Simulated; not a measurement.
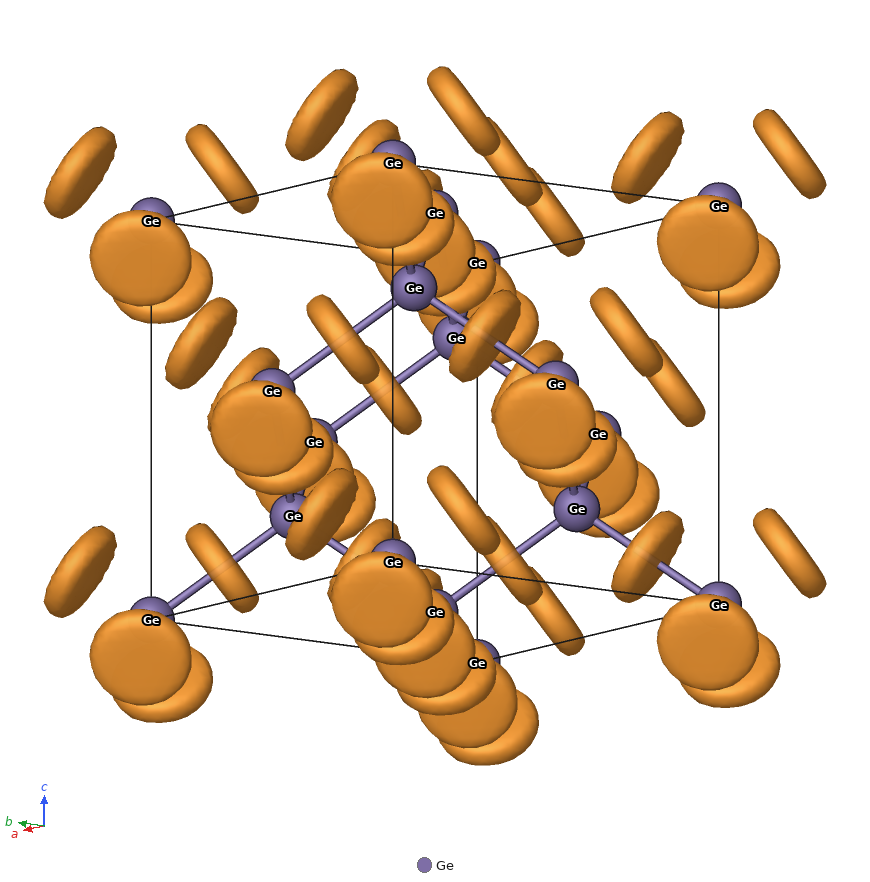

Figure. Ge. Isosurface of the ELF at 0.65 (orange), seen at an oblique angle. Only the valence region is drawn (cores and ρ < 0.01 e/Å³ removed). Sticks mark near contacts.

Space group Fd-3m.

The calculation used an electronic-structure code Kohn-Sham DFT of a periodic cell, r2SCAN with rVV10, built-in PAW.

In a PAW calculation such maps are meaningful between the atoms, not at the nuclei.

Q: Identify the bonds, lone pairs and shells in this picture.

A: The surface consists of 16 regions between bonded Ge–Ge atoms (shared pairs), counted in one cell of 8 atoms. Any copies at cell faces, edges or corners count once.

Values along the shortest contacts:
Ge–Ge (2.47 Å): the ELF peaks at about 0.80 between the atoms; a shared electron pair.

Q: Does the calculation give a band gap?

A: It is gapped, with a Kohn–Sham gap of 0.25 eV on the k-point mesh (the band edges may lie off the mesh, which would make the gap smaller).

Run time: the run behind this (2 atoms in its input) needed 13 s on 2 threads of Intel Xeon at 2.5 GHz (Skylake/Cascade Lake), with a peak memory of 0.56 GiB. The host was shared, and the program was a development build.
